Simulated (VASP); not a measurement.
## HfO₂: geometry relaxation (part 1 of 4)

- system: HfO₂ (P4₂/nmc, 6 atoms in the cell)
- method: Kohn-Sham DFT of a periodic cell, PBE, VASP PAW PBE potentials, recommended, no spin polarisation (VASP 6.6.1)

The structure derives from a Materials Project entry. It belongs to a series of runs on one base structure; here: relaxed at 5 GPa.

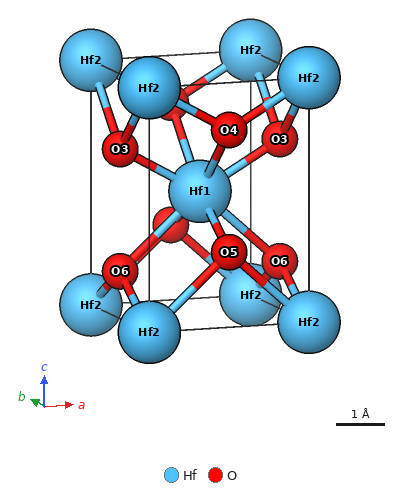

The starting structure (ball-and-stick view of the cell of the calculation, seen slightly off an axis; atoms are numbered from 1 in the order of the input).

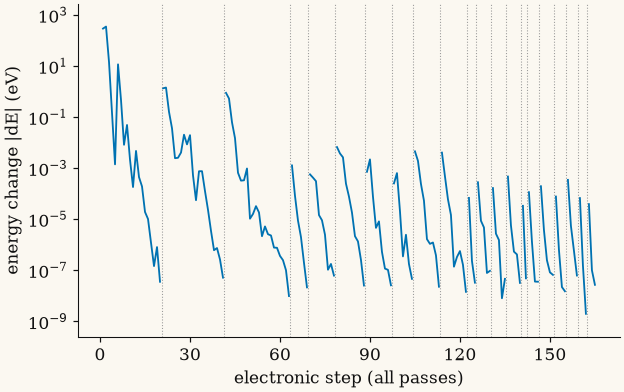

Convergence of the self-consistent field: energy change |dE| against the electronic step. Each stretch between dotted lines is the SCF of one geometry step of a relaxation. The 21 ionic steps take 2 to 22 electronic steps each. The density is held fixed in the first few steps, and dE rises again when its update begins.

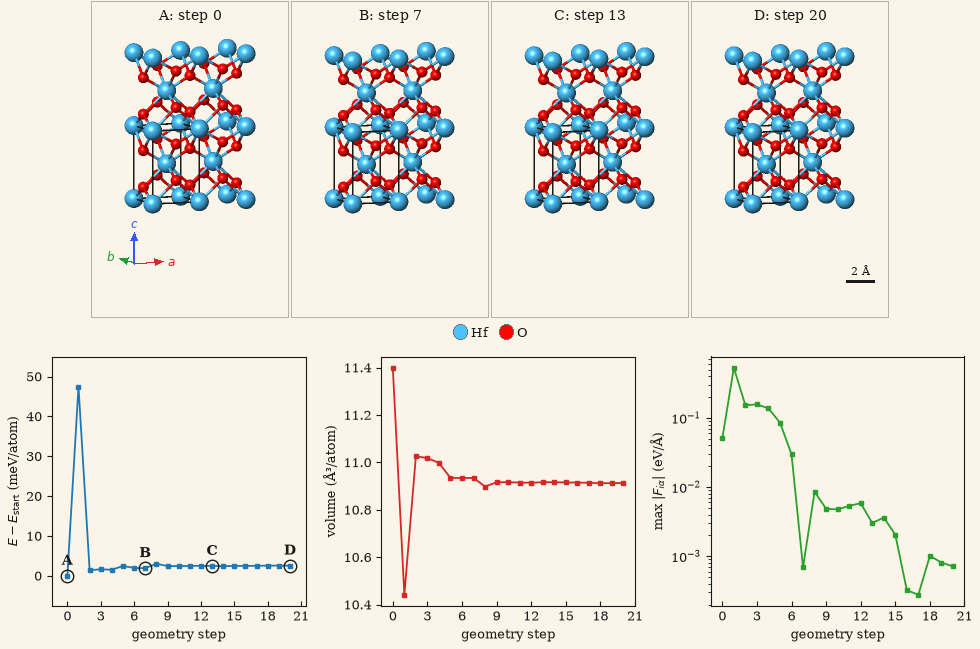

Frames of the relaxation (ball-and-stick view of the cell of the calculation, repeated 2 × 1 × 2, seen slightly off an axis) above the curves, on which the letters mark them (steps are counted from 0).

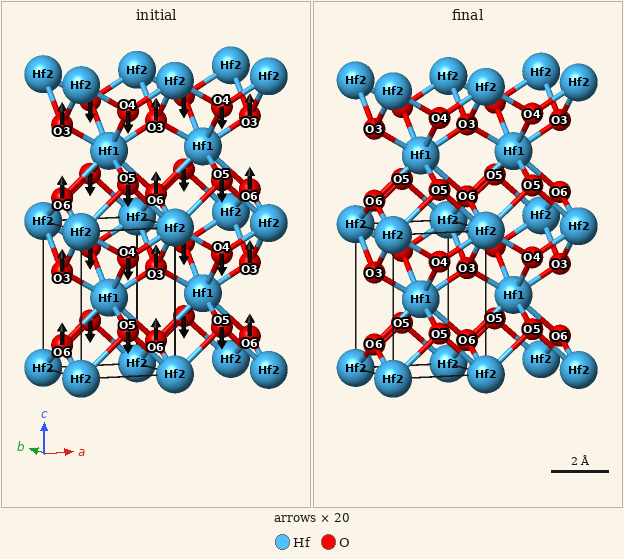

Before (left) and after (right) the relaxation, at one scale (ball-and-stick view of the cell of the calculation, repeated 2 × 1 × 2, seen slightly off an axis). The black arrows give the displacements (without the part carried along by the change of the cell), magnified 20 times. The largest moves relative to the cell, 0.041 Å, are those of O3, O4, O5 and O6. Hf stays in place. The drawn cell changes as follows: a = b 3.604 → 3.564 Å (−1.1 %), c 5.264 → 5.155 Å (−2.1 %); the volume changes by −4.3 %. Distances before and after: Hf1–O4 2.420 → 2.356 Å, Hf1–O3 2.070 → 2.062 Å. Among the angles that change: Hf2–O3–Hf2 96.3° → 98.3°. The space group stays P4_2/nmc (No. 137). After 20 geometry steps the energy has risen by 2.5 meV per atom. The largest force component goes from 0.051 to 0.00071 eV/Å. (Atoms are counted from 1 in the order of the input.)

These pictures come from the run below.

**INCAR**
```
PREC     = Accurate       # precision mode
ENCUT    = 600            # plane-wave cutoff, eV
EDIFF    = 1E-7           # SCF threshold, eV
ISMEAR   = 0              # smearing method
SIGMA    = 0.01           # smearing width, eV
LREAL    = False          # projectors in reciprocal space
LASPH    = True           # aspherical terms in the spheres
NELM     = 100            # most SCF steps
ALGO     = Fast           # electronic algorithm
ISIF     = 3              # what is computed and relaxed
LWAVE    = False          # write WAVECAR
LCHARG   = False          # write CHGCAR
GGA      = PE             # functional
IBRION   = 2              # ionic algorithm
NSW      = 80             # ionic steps
EDIFFG   = -0.001         # ionic threshold
PSTRESS  = 50.0
```

**KPOINTS**
```
regular mesh
0
Gamma
  6 6 4
```

**POSCAR**
```
HfO2
1.0
    3.6044185529      0.0000000000      0.0000000000
    0.0000000000      3.6044185529      0.0000000000
    0.0000000000      0.0000000000      5.2643593325
Hf O
2 4
Direct
    0.5000000000      0.5000000000      0.5000000000
    0.0000000000      0.0000000000      0.0000000000
    0.0000000000      0.5000000000      0.6932414670
    0.5000000000      0.0000000000      0.8067585330
    0.5000000000      0.0000000000      0.3067585330
    0.0000000000      0.5000000000      0.1932414670
```

Run as:
```bash
cat potpaw_PBE.64/Hf_pv/POTCAR potpaw_PBE.64/O/POTCAR > POTCAR
mpirun -np 1 vasp_std > vasp.out
```

**OSZICAR**
```
N       E                     dE             d eps       ncg     rms          rms(c)
DAV:   1     0.291702736912E+03    0.29170E+03   -0.27776E+04  1560   0.188E+03
DAV:   2    -0.576092380006E+02   -0.34931E+03   -0.34224E+03  2058   0.425E+02
DAV:   3    -0.717481006782E+02   -0.14139E+02   -0.14115E+02  1844   0.820E+01
DAV:   4    -0.718905574711E+02   -0.14246E+00   -0.14237E+00  2076   0.898E+00
DAV:   5    -0.718919669741E+02   -0.14095E-02   -0.14089E-02  1994   0.807E-01    0.693E+01
RMM:   6    -0.603101172040E+02    0.11582E+02   -0.54261E+01  1560   0.366E+01    0.542E+01
RMM:   7    -0.607692179707E+02   -0.45910E+00   -0.10406E+01  1655   0.143E+01    0.349E+01
RMM:   8    -0.607610155707E+02    0.82024E-02   -0.14746E+00  1560   0.825E+00    0.703E+00
RMM:   9    -0.607119094778E+02    0.49106E-01   -0.49862E-01  1560   0.378E+00    0.209E+00
RMM:  10    -0.607097816763E+02    0.21278E-02   -0.66465E-02  1668   0.125E+00    0.154E+00
RMM:  11    -0.607095998664E+02    0.18181E-03   -0.80998E-02  1568   0.145E+00    0.109E+00
RMM:  12    -0.607048710879E+02    0.47288E-02   -0.17915E-02  1560   0.769E-01    0.638E-01
RMM:  13    -0.607053149651E+02   -0.44388E-03   -0.50058E-03  1571   0.354E-01    0.113E-01
RMM:  14    -0.607051232149E+02    0.19175E-03   -0.80568E-04  1560   0.173E-01    0.469E-02
RMM:  15    -0.607051424187E+02   -0.19204E-04   -0.19343E-04  1652   0.722E-02    0.723E-02
RMM:  16    -0.607051322252E+02    0.10194E-04   -0.33618E-05  1595   0.311E-02    0.286E-02
RMM:  17    -0.607051334238E+02   -0.11987E-05   -0.57134E-06  1561   0.894E-03    0.254E-02
RMM:  18    -0.607051335697E+02   -0.14587E-06   -0.51525E-07  1126   0.286E-03    0.310E-02
RMM:  19    -0.607051327583E+02    0.81145E-06   -0.39449E-06  1434   0.987E-03    0.413E-03
RMM:  20    -0.607051327227E+02    0.35536E-07   -0.41504E-07  1151   0.319E-03
   1 F= -.58570735E+02 E0= -.58570735E+02  d E =-.585707E+02
       N       E                     dE             d eps       ncg     rms          rms(c)
DAV:   1    -0.620448295494E+02   -0.13397E+01   -0.43632E+01  1572   0.528E+01    0.234E+01
RMM:   2    -0.606162164139E+02    0.14286E+01   -0.56485E+00  1560   0.160E+01    0.823E+00
RMM:   3    -0.604560764071E+02    0.16014E+00   -0.77193E-01  1562   0.613E+00    0.224E+00
RMM:   4    -0.604197547761E+02    0.36322E-01   -0.19177E-01  1560   0.290E+00    0.109E+00
RMM:   5    -0.604222086155E+02   -0.24538E-02   -0.25629E-02  1674   0.107E+00    0.144E+00
RMM:   6    -0.604247509909E+02   -0.25424E-02   -0.98657E-03  1564   0.596E-01    0.186E+00
RMM:   7    -0.604288282380E+02   -0.40772E-02   -0.78111E-03  1576   0.475E-01    0.315E+00
RMM:   8    -0.604491818480E+02   -0.20354E-01   -0.42098E-02  2186   0.967E-01    0.513E+00
RMM:   9    -0.604406570944E+02    0.85248E-02   -0.33407E-03  1560   0.346E-01    0.427E+00
RMM:  10    -0.604210910300E+02    0.19566E-01   -0.76776E-02  2596   0.132E+00    0.843E-01
RMM:  11    -0.604205703095E+02    0.52072E-03   -0.12308E-02  1875   0.501E-01    0.312E-01
RMM:  12    -0.604206257613E+02   -0.55452E-04   -0.46747E-04  1652   0.144E-01    0.333E-01
RMM:  13    -0.604213815495E+02   -0.75579E-03   -0.20561E-03  1711   0.235E-01    0.909E-01
RMM:  14    -0.604206232825E+02    0.75827E-03   -0.11693E-03  1633   0.184E-01    0.464E-01
RMM:  15    -0.604204974448E+02    0.12584E-03   -0.68426E-04  1565   0.127E-01    0.188E-01
RMM:  16    -0.604204741440E+02    0.23301E-04   -0.31778E-04  1601   0.894E-02    0.115E-02
RMM:  17    -0.604204776485E+02   -0.35045E-05   -0.37829E-05  1623   0.356E-02    0.150E-02
RMM:  18    -0.604204782603E+02   -0.61182E-06   -0.82672E-06  1658   0.143E-02    0.190E-02
RMM:  19    -0.604204775165E+02    0.74382E-06   -0.12337E-06  1439   0.653E-03    0.898E-03
RMM:  20    -0.604204772514E+02    0.26506E-06   -0.17010E-06  1375   0.639E-03    0.208E-03
RMM:  21    -0.604204771999E+02    0.51476E-07   -0.78328E-07  1334   0.414E-03
   2 F= -.58465301E+02 E0= -.58465301E+02  d E =0.105434E+00
       N       E                     dE             d eps       ncg     rms          rms(c)
DAV:   1    -0.613059984796E+02   -0.88552E+00   -0.16347E+01  1568   0.317E+01    0.155E+01
RMM:   2    -0.607737304145E+02    0.53227E+00   -0.23007E+00  1560   0.101E+01    0.518E+00
RMM:   3    -0.607112884093E+02    0.62442E-01   -0.25910E-01  1564   0.340E+00    0.144E+00
RMM:   4    -0.606963601676E+02    0.14928E-01   -0.70810E-02  1560   0.171E+00    0.612E-01
RMM:   5    -0.606970198559E+02   -0.65969E-03   -0.94369E-03  1697   0.633E-01    0.655E-01
RMM:   6    -0.606973437435E+02   -0.32389E-03   -0.20912E-03  1672   0.271E-01    0.751E-01
RMM:   7    -0.606976772606E+02   -0.33352E-03   -0.80530E-04  1602   0.184E-01    0.420E-01
RMM:   8    -0.606967094201E+02    0.96784E-03   -0.40728E-03  1994   0.306E-01    0.373E-01
RMM:   9    -0.606967199068E+02   -0.10487E-04   -0.16970E-04  1599   0.861E-02    0.381E-01
RMM:  10    -0.606967359362E+02   -0.16029E-04   -0.81864E-05  1600   0.506E-02    0.418E-01
RMM:  11    -0.606967034532E+02    0.32483E-04   -0.43800E-05  1560   0.434E-02    0.271E-01
RMM:  12    -0.606966850883E+02    0.18365E-04   -0.20408E-04  1857   0.749E-02    0.349E-02
RMM:  13    -0.606966829270E+02    0.21613E-05   -0.66491E-06  1626   0.172E-02    0.474E-02
RMM:  14    -0.606966777195E+02    0.52075E-05   -0.51523E-06  1560   0.158E-02    0.440E-02
RMM:  15    -0.606966751326E+02    0.25868E-05   -0.20489E-06  1558   0.897E-03    0.302E-02
RMM:  16    -0.606966728255E+02    0.23072E-05   -0.27019E-06  1594   0.890E-03    0.233E-02
RMM:  17    -0.606966720520E+02    0.77353E-06   -0.97261E-07  1415   0.579E-03    0.271E-02
RMM:  18    -0.606966712910E+02    0.76094E-06   -0.10004E-06  1453   0.544E-03    0.206E-02
RMM:  19    -0.606966709248E+02    0.36623E-06   -0.75721E-07  1365   0.453E-03    0.140E-02
RMM:  20    -0.606966706760E+02    0.24879E-06   -0.67085E-07  1231   0.406E-03    0.742E-03
RMM:  21    -0.606966705755E+02    0.10046E-06   -0.36298E-07  1130   0.313E-03    0.342E-03
RMM:  22    -0.606966705657E+02    0.98030E-08   -0.10811E-07   899   0.181E-03
   3 F= -.58632135E+02 E0= -.58632135E+02  d E =-.613997E-01
       N       E                     dE             d eps       ncg     rms          rms(c)
DAV:   1    -0.606953948124E+02    0.12758E-02   -0.25340E-03  1746   0.395E-01    0.181E-01
RMM:   2    -0.606953120809E+02    0.82732E-04   -0.36036E-04  1560   0.125E-01    0.597E-02
RMM:   3    -0.606953032240E+02    0.88569E-05   -0.41954E-05  1566   0.434E-02    0.168E-02
RMM:   4    -0.606953012380E+02    0.19859E-05   -0.11807E-05  1560   0.221E-02    0.839E-03
RMM:   5    -0.606953014342E+02   -0.19617E-06   -0.16037E-06  1523   0.814E-03    0.928E-03
RMM:   6    -0.606953014556E+02   -0.21435E-07   -0.37138E-07  1162   0.363E-03
   4 F= -.58632147E+02 E0= -.58632147E+02  d E =-.614121E-01
       N       E                     dE             d eps       ncg     rms          rms(c)
DAV:   1    -0.606958722633E+02   -0.57083E-03   -0.11615E+00  1560   0.751E+00    0.338E-01
RMM:   2    -0.606962974597E+02   -0.42520E-03   -0.21912E-02  1560   0.104E+00    0.207E-01
RMM:   3    -0.606959890863E+02    0.30837E-03   -0.38592E-03  1611   0.365E-01    0.933E-02
RMM:   4    -0.606959745727E+02    0.14514E-04   -0.74100E-04  1661   0.149E-01    0.459E-02
RMM:   5    -0.606959836520E+02   -0.90793E-05   -0.96651E-05  1695   0.545E-02    0.286E-02
RMM:   6    -0.606959861410E+02   -0.24890E-05   -0.12752E-05  1626   0.234E-02    0.961E-03
RMM:   7    -0.606959860358E+02    0.10521E-06   -0.35700E-06  1637   0.110E-02    0.353E-03
RMM:   8    -0.606959862129E+02   -0.17704E-06   -0.55685E-07  1164   0.458E-03    0.900E-04
RMM:   9    -0.606959862747E+02   -0.61835E-07   -0.19178E-07   952   0.236E-03
   5 F= -.58636734E+02 E0= -.58636734E+02  d E =-.458698E-02
       N       E                     dE             d eps       ncg     rms          rms(c)
DAV:   1    -0.606893141241E+02    0.66721E-02   -0.10430E+01  1560   0.225E+01    0.103E+00
RMM:   2    -0.606930707383E+02   -0.37566E-02   -0.20479E-01  1560   0.318E+00    0.596E-01
RMM:   3    -0.606904247738E+02    0.26460E-02   -0.34513E-02  1614   0.109E+00    0.273E-01
RMM:   4    -0.606901781601E+02    0.24661E-03   -0.65740E-03  1653   0.458E-01    0.142E-01
RMM:   5    -0.606902550089E+02   -0.76849E-04   -0.89292E-04  1684   0.168E-01    0.948E-02
RMM:   6    -0.606902732763E+02   -0.18267E-04   -0.13056E-04  1627   0.737E-02    0.393E-02
RMM:   7    -0.606902711118E+02    0.21645E-05   -0.36583E-05  1607   0.360E-02    0.117E-02
RMM:   8    -0.606902724606E+02   -0.13488E-05   -0.79222E-06  1714   0.159E-02    0.444E-03
RMM:   9    -0.606902727145E+02   -0.25382E-06   -0.17931E-06  1526   0.771E-03    0.437E-03
RMM:  10    -0.606902727398E+02   -0.25306E-07   -0.36912E-07  1062   0.381E-03
   6 F= -.58642792E+02 E0= -.58642792E+02  d E =-.106454E-01
       N       E                     dE             d eps       ncg     rms          rms(c)
DAV:   1    -0.606909938632E+02   -0.72115E-03   -0.16863E+00  1570   0.888E+00    0.454E-01
RMM:   2    -0.606931934983E+02   -0.21996E-02   -0.27095E-02  1560   0.112E+00    0.319E-01
RMM:   3    -0.606932701492E+02   -0.76651E-04   -0.42939E-03  1649   0.342E-01    0.182E-01
RMM:   4    -0.606932747347E+02   -0.45855E-05   -0.53432E-04  1682   0.128E-01    0.741E-02
RMM:   5    -0.606932829421E+02   -0.82074E-05   -0.84312E-05  1727   0.470E-02    0.169E-02
RMM:   6    -0.606932834678E+02   -0.52570E-06   -0.95055E-06  1625   0.196E-02    0.508E-03
RMM:   7    -0.606932835843E+02   -0.11655E-06   -0.18005E-06  1544   0.798E-03    0.462E-03
RMM:   8    -0.606932836884E+02   -0.10408E-06   -0.34724E-07  1037   0.384E-03    0.281E-03
RMM:   9    -0.606932836625E+02    0.25862E-07   -0.93519E-08   905   0.177E-03
   7 F= -.58645840E+02 E0= -.58645840E+02  d E =-.304758E-02
       N       E                     dE             d eps       ncg     rms          rms(c)
DAV:   1    -0.606930309219E+02    0.25277E-03   -0.49332E-01  1576   0.480E+00    0.243E-01
RMM:   2    -0.606936700287E+02   -0.63911E-03   -0.79053E-03  1560   0.606E-01    0.170E-01
RMM:   3    -0.606936907916E+02   -0.20763E-04   -0.12474E-03  1656   0.185E-01    0.971E-02
RMM:   4    -0.606936911409E+02   -0.34935E-06   -0.14949E-04  1672   0.688E-02    0.404E-02
RMM:   5    -0.606936936009E+02   -0.24599E-05   -0.25462E-05  1726   0.258E-02    0.878E-03
RMM:   6    -0.606936937771E+02   -0.17619E-06   -0.28185E-06  1601   0.104E-02    0.221E-03
RMM:   7    -0.606936938233E+02   -0.46201E-07   -0.49050E-07  1111   0.422E-03
   8 F= -.58646274E+02 E0= -.58646274E+02  d E =-.348187E-02
       N       E                     dE             d eps       ncg     rms          rms(c)
DAV:   1    -0.606891572581E+02    0.45365E-02   -0.11903E-01  1564   0.261E+00    0.822E-01
RMM:   2    -0.606872276318E+02    0.19296E-02   -0.79553E-03  1560   0.605E-01    0.269E-01
RMM:   3    -0.606869870711E+02    0.24056E-03   -0.13736E-03  1568   0.252E-01    0.714E-02
RMM:   4    -0.606869338531E+02    0.53218E-04   -0.34690E-04  1584   0.119E-01    0.382E-02
RMM:   5    -0.606869355085E+02   -0.16554E-05   -0.46255E-05  1662   0.436E-02    0.325E-02
RMM:   6    -0.606869365920E+02   -0.10834E-05   -0.91071E-06  1652   0.182E-02    0.168E-02
RMM:   7    -0.606869378162E+02   -0.12242E-05   -0.20160E-06  1560   0.970E-03    0.320E-03
RMM:   8    -0.606869382021E+02   -0.38589E-06   -0.62835E-07  1204   0.428E-03    0.238E-03
```

Timing: the PBE cell relaxation behind this (6 atoms in its input) took 8.2 min on one MPI rank of Intel Xeon Platinum 8488C (Sapphire Rapids). The host was shared with other jobs, which can slow a run.
